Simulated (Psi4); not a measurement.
# SO2F2 (sulfuryl fluoride) at wB97M-V/6-311+G(d,p)

Aim: the vertical electron affinity of SO2F2 (sulfuryl fluoride) at wB97M-V/6-311+G**, from 2 runs. 

Program for the calculation: Psi4 1.11.

2 further runs of the same task are left out: 2 set aside as unsound or not needed.

**Experimental background.**

NIST CCCBDB quotes, for the gas: dipole moment 1.12 D.

The results are compared with them further down.

## 1. The structure to begin with

SO2F2 has 5 atoms, charge 0, and is taken as a singlet. As SMILES, `O=S(=O)(F)F`. The shape is that of a PBE0-D4/def2-TZVP optimisation.

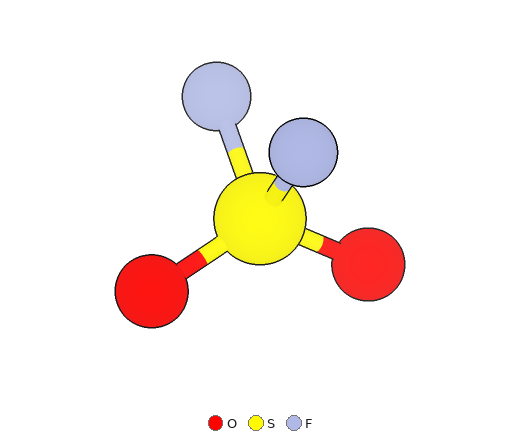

The structure, seen from a chosen angle (oxygen red, sulfur yellow, fluorine light blue).

## 2. A single-point energy at wB97M-V/6-311+G(d,p)

The input, run.py:

```python
import numpy as np
from ase.calculators.psi4 import Psi4
from ase import Atoms

mol = Atoms(['O', 'S', 'O', 'F', 'F'], positions=[
    [-0.388200, -0.151100, 1.421700],
    [0.070900, -0.096900, 0.095900],
    [1.129600, -0.862200, -0.418700],
    [-1.140900, -0.267600, -0.837400],
    [0.328600, 1.377800, -0.261400],
])
calc = Psi4(atoms=mol, method='wb97m-v', basis='6-311+G**', memory='1600MB', num_threads=1, charge=0, multiplicity=1, label='f2o2s', reference='rks')
calc.psi4.set_options({'puream': True, 'e_convergence': 1e-09, 'd_convergence': 1e-08, 'scf_type': 'pk', 'dft_radial_points': 99, 'dft_spherical_points': 590})
mol.calc = calc

print(f'energy: {mol.get_potential_energy():.6f} eV')
```

Launch:

```console
$ python run.py
```

f2o2s.dat:

```text
[...]
  Running in c1 symmetry.
[...]
  Nuclear repulsion =  291.836081150759412
[...]
  Multiplicity = 1
[...]
  Nalpha       = 25
  Nbeta        = 25
[...]
    Number of basis functions: 118
[...]
   @RKS iter   1:  -747.93367691267383    7.82079e-01   8.21977e-03 ADIIS/DIIS
[...]
   @RKS iter  12:  -748.26022303113666   -3.29692e-12   2.96963e-09 DIIS
[...]
    Orbital Energies [Eh]
    ---------------------
    Doubly Occupied:
       1A    -89.533765     2A    -25.010751     3A    -25.010732
       4A    -19.408343     5A    -19.408322     6A     -8.437051
       7A     -6.348196     8A     -6.347093     9A     -6.343677
      10A     -1.522262    11A     -1.447139    12A     -1.314630
      13A     -1.246205    14A     -0.873025    15A     -0.785782
      16A     -0.718791    17A     -0.708682    18A     -0.655332
      19A     -0.651391    20A     -0.623404    21A     -0.600430
      22A     -0.558105    23A     -0.545880    24A     -0.501130
      25A     -0.485271
[...]
  @RKS Final Energy:  -748.26022303113666
   => Energetics <=
    Nuclear Repulsion Energy =            291.8360811507594121
    One-Electron Energy =               -1611.9608786745125144
    Two-Electron Energy =                 619.6398534149496982
    DFT Exchange-Correlation Energy =     -47.9795329927929899
    Empirical Dispersion Energy =           0.0000000000000000
    VV10 Nonlocal Energy =                  0.2042540704598287
    Total Energy =                       -748.2602230311366611
[...]
 Multipole Moments:
 ------------------------------------------------------------------------------------
     Multipole            Electronic (a.u.)      Nuclear  (a.u.)        Total (a.u.)
 ------------------------------------------------------------------------------------
 L = 1.  Multiply by 2.5417464519 to convert [e a0] to [Debye]
 Dipole X            :         -0.9229309            0.7479968           -0.1749341
 Dipole Y            :          1.2613304           -1.0223140            0.2390164
 Dipole Z            :         -1.2486601            1.0118444           -0.2368157
 Magnitude           :                                                    0.3792261
[...]
```

On the terminal:

```text
energy: -20361.197776 eV
```

Run time: 2.2 min. Hardware: 1 thread of Intel Xeon Platinum 8259CL at 2.50GHz (Skylake/Cascade Lake), shared host; peak memory 0.9 GiB.

## 3. The doublet anion

The input, calc.py:

```python
import psi4

psi4.set_memory(1600000000)
psi4.set_num_threads(1)
psi4.set_output_file('psi4.out', False)

geom = psi4.geometry("""
-1 2
O
S 1 1.404085
O 2 1.404045 1 124.86098
F 2 1.539041 3 108.11909 1 -128.79758
F 2 1.539095 3 108.11494 4 -102.40338
units angstrom
symmetry c1
no_reorient
no_com
""")

options = {'basis': '6-311+G**', 'reference': 'uks', 'puream': True, 'e_convergence': 1e-09, 'd_convergence': 1e-08, 'scf_type': 'pk', 'dft_radial_points': 99, 'dft_spherical_points': 590, 'maxiter': 100}
psi4.set_options(options)

e, wfn = psi4.energy('WB97M-V', return_wfn=True)
print('E =', round(e, 9))
```

Launch:

```console
$ python calc.py
```

psi4.out:

```text
[...]
  Running in c1 symmetry.
[...]
  Nuclear repulsion =  291.836095137060738
[...]
  Multiplicity = 2
[...]
  Nalpha       = 26
  Nbeta        = 25
[...]
    Number of basis functions: 118
[...]
   @UKS iter   1:  -747.86196565001399    8.53791e-01   8.50504e-03 DIIS/ADIIS
[...]
   @UKS iter  17:  -748.22485664314843   -2.02363e-11   5.61952e-09 DIIS
[...]
   @S^2 Observed:                7.507084241E-01
[...]
    Orbital Energies [Eh]
    ---------------------
    Alpha Occupied:
       1A    -89.316357     2A    -24.801592     3A    -24.801569
       4A    -19.202677     5A    -19.202658     6A     -8.221208
       7A     -6.131555     8A     -6.130915     9A     -6.127906
      10A     -1.316645    11A     -1.243318    12A     -1.112509
      13A     -1.045122    14A     -0.673868    15A     -0.584510
      16A     -0.519785    17A     -0.508194    18A     -0.456396
      19A     -0.449621    20A     -0.423339    21A     -0.406247
      22A     -0.362574    23A     -0.347776    24A     -0.302707
      25A     -0.287954    26A      0.041620
    Alpha Virtual:
[...]
  @UKS Final Energy:  -748.22485664314843
   => Energetics <=
    Nuclear Repulsion Energy =            291.8360951370607381
    One-Electron Energy =               -1622.1822997535505237
    Two-Electron Energy =                 629.9787917852110013
    DFT Exchange-Correlation Energy =     -48.0631674727091109
    Empirical Dispersion Energy =           0.0000000000000000
    VV10 Nonlocal Energy =                  0.2057236608394100
    Total Energy =                       -748.2248566431484278
[...]
 Multipole Moments:
 ------------------------------------------------------------------------------------
     Multipole            Electronic (a.u.)      Nuclear  (a.u.)        Total (a.u.)
 ------------------------------------------------------------------------------------
 L = 1.  Multiply by 2.5417464519 to convert [e a0] to [Debye]
 Dipole X            :         -0.0000134            0.0000261            0.0000127
 Dipole Y            :          1.7330039           -1.4371781            0.2958257
 Dipole Z            :          0.9047558           -0.7503155            0.1544403
 Magnitude           :                                                    0.3337134
[...]
```

On the terminal:

```text
E = -748.224856643
```

It took 3.5 min on 1 thread of Intel Xeon Platinum 8259CL at 2.50GHz (Skylake/Cascade Lake), shared host; peak memory 0.9 GiB.

## 4. What came out

Level: wB97M-V/6-311+G**.

| quantity | value |
| --- | --- |
| singlet SO2F2: total energy | -748.26022 Eh |
| singlet SO2F2: dipole moment | 0.96 D |
| singlet SO2F2: HOMO energy | -13.20 eV |
| singlet SO2F2: LUMO energy | 0.56 eV |
| singlet SO2F2: HOMO–LUMO gap | 13.76 eV |
| doublet anion: total energy | -748.22486 Eh |
| doublet anion: HOMO energy (highest over α and β) | 1.13 eV |
| doublet anion: LUMO energy (lowest over α and β) | 5.34 eV |
| doublet anion: ⟨S²⟩ | 0.751 |
| vertical electron affinity (to the doublet anion) | -0.962 eV |

What this shows: The anion lies 0.96 eV (92.9 kJ/mol) above the neutral: the electron isn't bound at this level, and such a value depends on the basis. At wB97M-V/6-311+G**: Experiment gives 1.12 D for the dipole moment (NIST CCCBDB), so the computed value is 0.16 D (14 %) too low. The HOMO (doublet anion) lies at positive energy, 1.13 eV; only total energies tell whether the electron is bound.
